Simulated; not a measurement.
# Collinear magnetic orders of hypothetical NaVBr3

A self-consistent run ends on one state, which hangs on the start. Several orders of hypothetical NaVBr3 are therefore started and their energies compared.

Main program and level: unnamed code; LDA with U = 2.56 eV on V d; plane-wave spin-polarised DFT, collinear, default PAW files, relaxation of atoms and cell.

## 1. Starting point

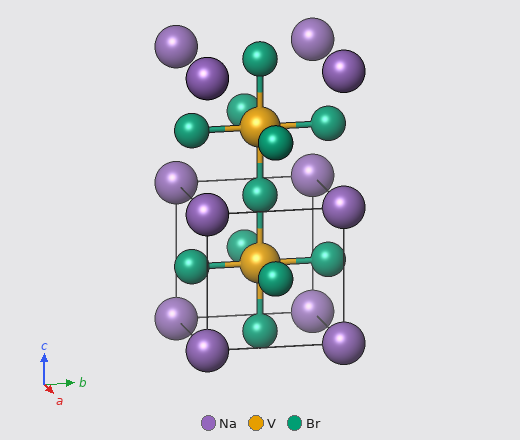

The starting structure, seen slightly off an axis (sodium purple, vanadium orange, bromine teal). 1×1×2 cells are drawn. Some periodic images of atoms are drawn too.

## 2. Coarse relaxation

Cell and atoms are relaxed together, until forces and stress fall under their thresholds.

File input.yaml:

```yaml
crystal:
  lattice:
    - [4.192807, 0.0, 0.0]
    - [0.0, 4.192807, 0.0]
    - [0.0, 0.0, 4.192807]
  atoms:
    - { symbol: Na, position: [0.0, 0.0, 0.0] }
    - { symbol: V, position: [0.5, 0.5, 0.5], spin: 2.0 }
    - { symbol: Br, position: [0.5, 0.0, 0.5] }
    - { symbol: Br, position: [0.5, 0.5, 0.0] }
    - { symbol: Br, position: [0.0, 0.5, 0.5] }
magnetization:
  spin_polarized: true
kpoints:
  mp_grid: { grid: [6, 6, 6] }
hamiltonian:
  xc: lda
  hubbard: { sites: [{ species: V, l: d, u_eff: 2.56 }] }
scf:
  occupations: { method: fermi_dirac, width: 0.05 }
  lower_state_search: "off"
relax:
  adjacent_minimum: "off"
  f_tol: 0.05
  max_steps: 40
  cell: { stress_tol: 0.5 }
```

On the command line:

```
> dft run input.yaml --threads 2 --pin off --max-ram 5120MiB --backend cpu --events-out ev --progress --plain --runs-dir out
```

Numbers of over 12 decimals in the logs are rounded to 6 here.

The log of the run:

```text
Na: projections on atomic orbitals take those of the free atom [He] 2s2 2p6 3s1, of charge +0.00 (hamiltonian.pseudopotentials.projection_atoms); the dataset's partial waves leave at most 1.8e-8 of an orbital's norm unspanned inside its sphere
V: projections on atomic orbitals take those of the free atom [Ne] 3s2 3p6 3d3 4s2, of charge +0.00 (hamiltonian.pseudopotentials.projection_atoms); the dataset's partial waves leave at most 5.8e-7 of an orbital's norm unspanned inside its sphere
Br: projections on atomic orbitals take those of the free atom [Ar 3d10] 4s2 4p5, of charge +0.00 (hamiltonian.pseudopotentials.projection_atoms); the dataset's partial waves leave at most 2.8e-6 of an orbital's norm unspanned inside its sphere
Engine: dft, aarch64-unknown-linux-gnu
Pseudopotentials: kind: paw
Pseudopotential: Na, paw, valence charge 9, recommended cutoff 420 eV (normal), Na.paw
Pseudopotential: V, paw, valence charge 13, recommended cutoff 420 eV (normal), V.paw
Pseudopotential: Br, paw, valence charge 7, recommended cutoff 420 eV (normal), Br.paw
Functional definition: SPW92
  exchange = slater_x
  correlation = pw_c
Crystal: 5 atoms, lattice volume = 73.708 Å³
Basis set: ecut = 420 eV, 1419 PW (Γ)
Bands: 28, of which v1, the nominal top of the filled ones, is band 22 counted from 1 (21 counted from 0)
Symmetry: 48 space group operations
Space group: Pm-3m (ITA 221), of the structure as read, at distance tolerance 4.2e-5 Å
Magnetic group: BNS 221.92 (UNI 1594), of the structure as read, at distance tolerance 4.2e-5 Å
k-points: 20 of 216
Non-local potential: Na, projectors of the file, l = 0: 3, l = 1: 2, l = 2: 1
Non-local potential: V, projectors of the file, l = 0: 3, l = 1: 2, l = 2: 3, l = 3: 1
Non-local potential: Br, projectors of the file, l = 0: 2, l = 1: 2, l = 2: 2
PAW form: soft (Blöchl's): semilocal exchange-correlation on the pseudo side does not see the compensation charge
PAW frozen core: Na, regenerated for the run's functional, and the local potential with it (the file was generated under x = pbe(κ = 0.804, μ = 0.219515), c = pbe(β = 0.066725))
PAW frozen core: V, regenerated for the run's functional, and the local potential with it (the file was generated under x = pbe(κ = 0.804, μ = 0.219515), c = pbe(β = 0.066725))
PAW frozen core: Br, regenerated for the run's functional, and the local potential with it (the file was generated under x = pbe(κ = 0.804, μ = 0.219515), c = pbe(β = 0.066725))
PAW one-centre angular grid: Na, 110 points (default); XC on 64 Gauss nodes
PAW one-centre angular grid: V, 590 points (default); XC on 64 Gauss nodes
PAW one-centre angular grid: Br, 110 points (default); XC on 64 Gauss nodes
Initial density: superposition of atomic densities (chi_scale 0.1, normalization cell, long waves kept (reshape's long-wave potential 0.00 eV rms))
Starting moments: Σ|m| = 2 μB on 1 of 5 sites
Initial wavefunctions: pseudopotential atomic-orbital guess
Functional: x = slater, c = lda
SCF iter   1: F=—  HF=-12407.845565 eV  |F-HF|=—  |Δ(HF+E_count)|=         —  Δρ=1.20e-1 (↑1.20e-1 ↓9.59e-2)  dr2=4.76e1  dr2_m=1.90e-1  M=2.755 μB ∫|m|=2.783 μB  β_m=1.00  ethr=3.10e-3  ⟨swp⟩=7.4  Hψ=5474  notcnv=0
preconditioner: auto → Kerker (q_TF=auto, 2.494 Å⁻¹)  [metal: Δε(μ)=0.038 eV  Ē_g=10.866 eV  σ=0.050 eV  W_gap=0.18  n_scr=18 (ndim 8)  ℏωp=22.5 eV  f_vac=0.000  D(μ)=4.51/eV (n_scr^D=32)]
spin=Collinear: Kerker preconditioning applied to the charge; magnetization (m = ρ↑ − ρ↓) channel mixes plain (no charge-response kernel on spin).
SCF iter   2: F=—  HF=-12402.816362 eV  |F-HF|=—  |Δ(HF+E_count)|=    5.03e0  Δρ=2.79e-2 (↑2.79e-2 ↓2.11e-2)  dr2=2.19e0  dr2_m=7.56e-2  M=2.352 μB ∫|m|=2.397 μB  β_m=0.30  ethr=3.10e-3  ⟨swp⟩=3.9  Hψ=2976  notcnv=0  defer=25
[...]
relax step   4: F+E_penalty+E_count = -12410.90648244 eV  Δ(F+E_penalty+E_count) = -1.326e0 eV  max|allowed force component| = 3.570e-30 eV/Å  Δτ_max = 0.0000 Å  P = +8.773 GPa  Ω = 111.124 Å³  energy of the carried Pulay correction = -1.173e-2 eV  (7 SCF iters, dr2 threshold 5.00e-7 eV, accepted)
[...]
relax step   6: F+E_penalty+E_count = -12411.21058366 eV  Δ(F+E_penalty+E_count) = -7.874e-3 eV  max|allowed force component| = 2.351e-29 eV/Å  Δτ_max = 0.0000 Å  P = +0.061 GPa  Ω = 122.836 Å³  energy of the carried Pulay correction = -1.450e-2 eV  (6 SCF iters, dr2 threshold 5.00e-7 eV, accepted)
[...]
relax step   8: F+E_penalty+E_count = -12411.66463333 eV  Δ(F+E_penalty+E_count) = -1.051e-1 eV  max|allowed force component| = 2.643e-29 eV/Å  Δτ_max = 0.0000 Å  P = +1.561 GPa  Ω = 129.109 Å³  energy of the carried Pulay correction = -1.470e-3 eV  (7 SCF iters, dr2 threshold 5.00e-7 eV, accepted)
[...]
relax step  10: F+E_penalty+E_count = -12411.68929284 eV  Δ(F+E_penalty+E_count) = -2.525e-3 eV  max|allowed force component| = 2.051e-29 eV/Å  Δτ_max = 0.0000 Å  P = -0.111 GPa  Ω = 134.581 Å³  stress off target by 1.11e-1 GPa  SCF on the basis re-selected at this cell (its energy is not comparable with the rows above)  (5 SCF iters)
basis re-selected at this cell: Δ(F+E_penalty+E_count) = -2.525e-3 eV, ΔP = -0.019 GPa vs the last step (what re-selecting the basis moved, of the pressure what is left beyond the Pulay correction that the steps carried, after the strain that the cell walked since its last selection, with what the two solves' SCF thresholds leave and, on support functions, any second-order correction that the steps lacked; it is no m [...]
SCF converged after 5 iterations
Magnetization: 3.0000 μB (23.0000 up, 20.0000 down)
Absolute magnetization: 3.0904 μB (∫|ρ↑−ρ↓|, with the PAW one-centre terms)
Spin contamination: 0.0116 ħ² per cell (⟨S²⟩ above its minimum at these occupations)
Per-site moments (μB) at R_I (Å): [(0.00771373, 1.494756), (2.488792, 1.056952), (0.0031912, 1.056952), (0.0031912, 1.056952), (0.0031912, 1.056952)]
Free energy (F): -12411.689293 eV
Harris-Foulkes:  -12411.689293 eV  (|F-HF|=8.39e-10)
Internal energy: -12411.689293 eV  (E = F + TS)
E sigma→0 (E₀):  -12411.689293 eV
Entropy (-TS):   -0.000000 eV (-0.000 meV/atom)
Fermi energy:    5.010526 eV
--- Per-component energies (eV) ---
  E_band       = -554.694585
  E_kinetic    = 859.488063
  E_local      = -3817.152415  (includes V_loc(G=0)·N_el)
  E_nonlocal   = 298.253262
  E_hartree    = 1458.569485
  E_xc         = -950.552500
  E_vxc        = -528.173112  (∫ρ·V_xc dr)
  E_hubbard    = 0.899797  (on-site DFT+U / exact-exchange correction)
  E_vhub       = -2.986468  (the Hubbard potential's part of the band-sum identity)
  E_paw        = -7792.551531  (= ΣΔE_a)
  E_vpaw       = -281.261701  (= ΣTr[D̂ρ^β])
  E_aug_tail   = 0.000148  (compensation charges beyond the density's cutoff)
  E_ewald      = -2469.750175
  E_core_change = 1.106574  (= ΣΔE_core)
  E_smearing   = -0.000000  (= −TS)
  E_closure    = 0.000000  (closes the sum)
  Σ components = -12411.689293   (vs F -12411.689293, Δ=0.00e0)
--- Forces (eV/Å), atoms counted from 1 ---
  atom   1  Na     0.00000000    -0.00000000     0.00000000
  atom   2  V      0.00000000     0.00000000    -0.00000000
  atom   3  Br    -0.00000000     0.00000000     0.00000000
  atom   4  Br    -0.00000000     0.00000000     0.00000000
  atom   5  Br     0.00000000    -0.00000000     0.00000000
  max |Σ_I F_I| component: 2.37e-29 eV/Å
--- Stress (GPa, compression-positive) ---
       -0.111417       0.000000       0.000000
        0.000000      -0.111417       0.000000
        0.000000       0.000000      -0.111417
  P = ⅓ Tr σ = -0.1114 GPa (-1.114 kbar)
Occupation matrices written to <dir>
--- Relaxed structure (8 steps of the walk, 8 accepted, 2 SCFs on fresh bases) ---
  F+E_penalty+E_count = -12411.68929284 eV   max|allowed force component| = 2.051e-29 eV/Å   (the final SCF, on the basis selected at the relaxed cell)
  cell:  # Å, volume = 134.5811 Å³
    - [5.124616, 0, 0]
    - [0, 5.124616, 0]
    - [0, 0, 5.124616]
  atoms:
    - { symbol: Na, position: [0, 0, 0] }
    - { symbol: V, position: [0.5, 0.5, 0.5] }
    - { symbol: Br, position: [0.5, 0, 0.5] }
    - { symbol: Br, position: [0.5, 0.5, 0] }
    - { symbol: Br, position: [0, 0.5, 0.5] }
```

Elapsed: 33 s, on 2 threads of Arm Neoverse V1, shared host; peak memory 0.51 GiB.

Step by step:

```tsv
step	energy less that of the first step (eV)	largest force component (eV/Å)	pressure (GPa)	volume (Å³)
1	0.0000	0.0000	84.59	73.71
2	-4.5721	0.0000	47.35	85.12
3	-7.2428	0.0000	23.83	97.55
4	-8.5686	0.0000	8.77	111.12
5	-8.8648	0.0000	1.33	120.91
6	-8.8727	0.0000	0.06	122.84
7*	-9.2217	0.0000	3.99	122.84
8	-9.3267	0.0000	1.56	129.11
9	-9.3489	0.0000	-0.09	134.58
10*	-9.3514	0.0000	-0.11	134.58
```

Relaxation steps marked * repeat the geometry before them on a plane-wave basis chosen anew for their cell, so energy and pressure can jump there.

The run keeps the 48 symmetry operations that it works with, so distortions that break them were not tested.

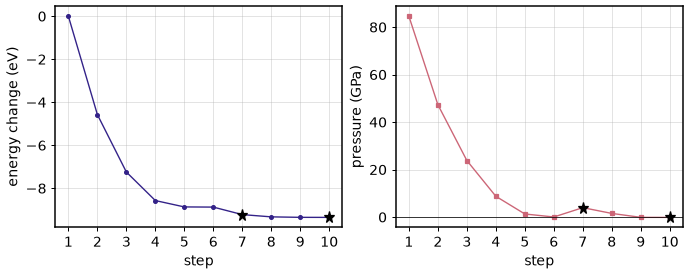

Energy and pressure along the relaxation. Stars mark steps on a basis chosen anew.

```tsv
cell as run	before	after	change
a (Å)	4.193	5.125	+22.2 %
b (Å)	4.193	5.125	+22.2 %
c (Å)	4.193	5.125	+22.2 %
volume (Å³/atom)	14.74	26.92	+82.6 %
```

Final coordinates:

```cif
data_structure
_symmetry_space_group_name_H-M 'P 1'
_symmetry_Int_Tables_number 1
_cell_length_a 5.1246
_cell_length_b 5.1246
_cell_length_c 5.1246
_cell_angle_alpha 90.000
_cell_angle_beta 90.000
_cell_angle_gamma 90.000
_cell_volume 134.58
loop_
_atom_site_label
_atom_site_type_symbol
_atom_site_fract_x
_atom_site_fract_y
_atom_site_fract_z
_atom_site_occupancy
Na1 Na 0.00000 0.00000 0.00000 1
V2 V 0.50000 0.50000 0.50000 1
Br3 Br 0.50000 0.00000 0.50000 1
Br4 Br 0.50000 0.50000 0.00000 1
Br5 Br 0.00000 0.50000 0.50000 1
```

The relaxation ends with a pressure of -0.11 GPa.

## 3. Relaxing the structure

This relaxation starts from the cell in which the run before ended, with a plane-wave basis chosen for that cell.

input.yaml, the sections that differ from step 2:

```yaml
crystal:
  lattice:
    - [5.1246165, 0.0, 0.0]
    - [0.0, 5.1246165, 0.0]
    - [0.0, 0.0, 5.1246165]
  atoms:
    - { symbol: Na, position: [0.0, 0.0, 0.0] }
    - { symbol: V, position: [0.5, 0.5, 0.5], spin: 2.0 }
    - { symbol: Br, position: [0.5, 0.0, 0.5] }
    - { symbol: Br, position: [0.5, 0.5, 0.0] }
    - { symbol: Br, position: [0.0, 0.5, 0.5] }
relax:
  adjacent_minimum: "off"
  f_tol: 0.01
  max_steps: 60
  cell: {}
# magnetization, kpoints, hamiltonian, scf: as in step 2
```

The log of the run:

```text
[...]
Crystal: 5 atoms, lattice volume = 134.581 Å³
Basis set: ecut = 420 eV, 2601 PW (Γ)
Bands: 28, of which v1, the nominal top of the filled ones, is band 22 counted from 1 (21 counted from 0)
Symmetry: 48 space group operations
[...]
k-points: 20 of 216
[...]
Starting moments: Σ|m| = 2 μB on 1 of 5 sites
[...]
SCF iter   1: F=—  HF=-12415.571989 eV  |F-HF|=—  |Δ(HF+E_count)|=         —  Δρ=1.16e-1 (↑1.16e-1 ↓4.27e-2)  dr2=4.92e1  dr2_m=2.06e0  M=3.752 μB ∫|m|=3.872 μB  β_m=1.00  ethr=3.10e-3  ⟨swp⟩=6.8  Hψ=5016  notcnv=0
[...]
SCF iter  15: F=-12411.689293 eV  HF=-12411.689293 eV  |F-HF|=1.91e-8  |Δ(HF+E_count)|=   2.08e-7  Δρ=3.76e-6 (↑3.76e-6 ↓2.84e-6)  dr2=6.76e-8  dr2_m=8.23e-10  M=3.000 μB ∫|m|=3.097 μB  ethr=2.33e-10  ⟨swp⟩=3.4  Hψ=4064  notcnv=0
SCF 1 converged in 15 iterations: F = -12411.689293 eV  dr2 = 6.76e-8
[...]
relax step   1: F+E_penalty+E_count = -12411.68929282 eV  Δ(F+E_penalty+E_count) = +0.000e0 eV  max|allowed force component| = 5.189e-29 eV/Å  Δτ_max = 0.0000 Å  P = -0.111 GPa  Ω = 134.581 Å³  (15 SCF iters, dr2 threshold 1.00e-7 eV, accepted)
[...]
relax step   2: F+E_penalty+E_count = -12411.68948132 eV  Δ(F+E_penalty+E_count) = -1.885e-4 eV  max|allowed force component| = 4.031e-29 eV/Å  Δτ_max = 0.0000 Å  P = -0.025 GPa  Ω = 134.264 Å³  energy of the carried Pulay correction = +5.323e-5 eV  (5 SCF iters, dr2 threshold 3.10e-8 eV, accepted)
[...]
relax step   3: F+E_penalty+E_count = -12411.68943792 eV  Δ(F+E_penalty+E_count) = +4.340e-5 eV  max|allowed force component| = 4.081e-29 eV/Å  Δτ_max = 0.0000 Å  P = -0.025 GPa  Ω = 134.264 Å³  stress off target by 2.52e-2 GPa  SCF on the basis re-selected at this cell (its energy is not comparable with the rows above)  (6 SCF iters)
basis re-selected at this cell: Δ(F+E_penalty+E_count) = +4.340e-5 eV, ΔP = -0.000 GPa vs the last step (what re-selecting the basis moved, of the pressure what is left beyond the Pulay correction that the steps carried, after the strain that the cell walked since its last selection, with what the two solves' SCF thresholds leave and, on support functions, any second-order correction that the steps lacked; it is no m [...]
SCF converged after 6 iterations
Magnetization: 3.0000 μB (23.0000 up, 20.0000 down)
Absolute magnetization: 3.0899 μB (∫|ρ↑−ρ↓|, with the PAW one-centre terms)
[...]
Per-site moments (μB) at R_I (Å): [(0.00777349, 1.493581), (2.486939, 1.056121), (0.00335852, 1.056121), (0.00335852, 1.056121), (0.00335852, 1.056121)]
Free energy (F): -12411.689438 eV
[...]
Internal energy: -12411.689438 eV  (E = F + TS)
E sigma→0 (E₀):  -12411.689438 eV
Entropy (-TS):   -0.000000 eV (-0.000 meV/atom)
Fermi energy:    5.037955 eV
[...]
--- Stress (GPa, compression-positive) ---
       -0.025241       0.000000      -0.000000
        0.000000      -0.025241      -0.000000
       -0.000000      -0.000000      -0.025241
  P = ⅓ Tr σ = -0.0252 GPa (-0.252 kbar)
Occupation matrices written to <dir>
--- Relaxed structure (2 steps of the walk, 2 accepted, 1 SCFs on fresh bases) ---
[...]
cell:  # Å, volume = 134.2640 Å³
    - [5.120588, 0, 0.0]
    - [0.0, 5.120588, 0]
    - [0.0, 0, 5.120588]
  atoms:
    - { symbol: Na, position: [0, 0, 0] }
    - { symbol: V, position: [0.500000, 0.500000, 0.500000] }
    - { symbol: Br, position: [0.500000, 0, 0.500000] }
    - { symbol: Br, position: [0.500000, 0.500000, 0] }
    - { symbol: Br, position: [0, 0.500000, 0.500000] }
```

Elapsed: 16 s, on 2 threads; peak memory 0.5 GiB; 30 s of CPU time.

Little changed from the start: no atom moved by 0.005 Å and no cell edge by 0.1 %.

## 4. Run 1 (ferro +)

The first start has every moment pointing the same way.

input.yaml, the sections that differ from step 3:

```yaml
crystal:
  lattice:
    - [5.12058839, 0.0, 0.0]
    - [0.0, 5.12058839, 0.0]
    - [0.0, 0.0, 5.12058839]
  atoms:
    - { symbol: Na, position: [0.0, 0.0, 0.0] }
    - { symbol: V, position: [0.5, 0.5, 0.5], spin: 2.0 }
    - { symbol: Br, position: [0.5, 0.0, 0.5] }
    - { symbol: Br, position: [0.5, 0.5, 0.0] }
    - { symbol: Br, position: [0.0, 0.5, 0.5] }
scf:
  occupations: { method: fermi_dirac, width: 0.05 }
checkpoint:
  write: ground.run
  compress: false
  write_wavefunctions: false
  write_every: 100000
# magnetization, kpoints, hamiltonian: as in step 3
# relax: removed
```

The log of the run:

```text
[...]
Crystal: 5 atoms, lattice volume = 134.264 Å³
Basis set: ecut = 420 eV, 2601 PW (Γ)
Bands: 28, of which v1, the nominal top of the filled ones, is band 22 counted from 1 (21 counted from 0)
Symmetry: 48 space group operations
[...]
k-points: 20 of 216
[...]
Starting moments: Σ|m| = 2 μB on 1 of 5 sites
[...]
SCF iter   1: F=—  HF=-12415.572590 eV  |F-HF|=—  |Δ(HF+E_count)|=         —  Δρ=1.16e-1 (↑1.16e-1 ↓4.28e-2)  dr2=4.92e1  dr2_m=2.05e0  M=3.747 μB ∫|m|=3.867 μB  β_m=1.00  ethr=3.10e-3  ⟨swp⟩=6.8  Hψ=5031  notcnv=0
[...]
SCF iter  15: F=-12411.689438 eV  HF=-12411.689438 eV  |F-HF|=1.89e-8  |Δ(HF+E_count)|=   2.05e-7  Δρ=3.72e-6 (↑3.72e-6 ↓2.84e-6)  dr2=6.69e-8  dr2_m=7.94e-10  M=3.000 μB ∫|m|=3.096 μB  ethr=2.33e-10  ⟨swp⟩=1.6  Hψ=2849  notcnv=0
SCF 1 converged in 15 iterations: F = -12411.689438 eV  dr2 = 6.69e-8
[...]
SCF converged after 15 iterations
Magnetization: 3.0000 μB (23.0000 up, 20.0000 down)
Absolute magnetization: 3.0899 μB (∫|ρ↑−ρ↓|, with the PAW one-centre terms)
[...]
Per-site moments (μB) at R_I (Å): [(0.00777385, 1.493581), (2.486929, 1.056121), (0.00335989, 1.056121), (0.00335989, 1.056121), (0.00335989, 1.056121)]
Free energy (F): -12411.689438 eV
[...]
Internal energy: -12411.689438 eV  (E = F + TS)
E sigma→0 (E₀):  -12411.689438 eV
Entropy (-TS):   -0.000000 eV (-0.000 meV/atom)
Fermi energy:    5.038129 eV
[...]
Occupation matrices written to <dir>
```

It took 7 s on 2 threads; peak memory 0.47 GiB.

Site moment by atom:

```tsv
atom	site moment (μB)
Na1	0.01
V2	2.49
Br3	0.00
Br4	0.00
Br5	0.00
```

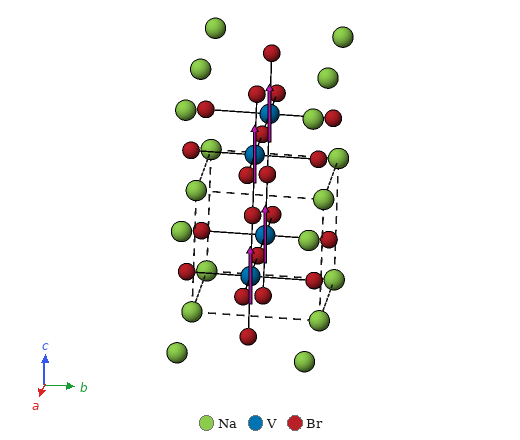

Site moment as arrows, the longest 2.49 μB. Up and down stand for the sign. Arrows give size and sign along the axis of quantisation, drawn up and down the page. 2×1×2 cells are drawn. Some periodic images of atoms are drawn too.

The run ends ferromagnetic, with moments up to 2.49 μB.

(Continued in part 2 of 2.)

[Logs and program files are shortened in this print: banners, set-up blocks, solver, clock and traceback lines can be left out without a mark of their own.]

[Logs are printed without paths, hosts, clocks, repeated set-up lines and the standing remarks that a program may print on its own settings, such as how far it seeks lower states.]

[Hosts, paths, dates, database ids (printed as entryN), source tags and the programs' standing remarks are cut or masked in the printed files.]

[Where a cell is said to come from a database of computed structures, the database is the Materials Project.]
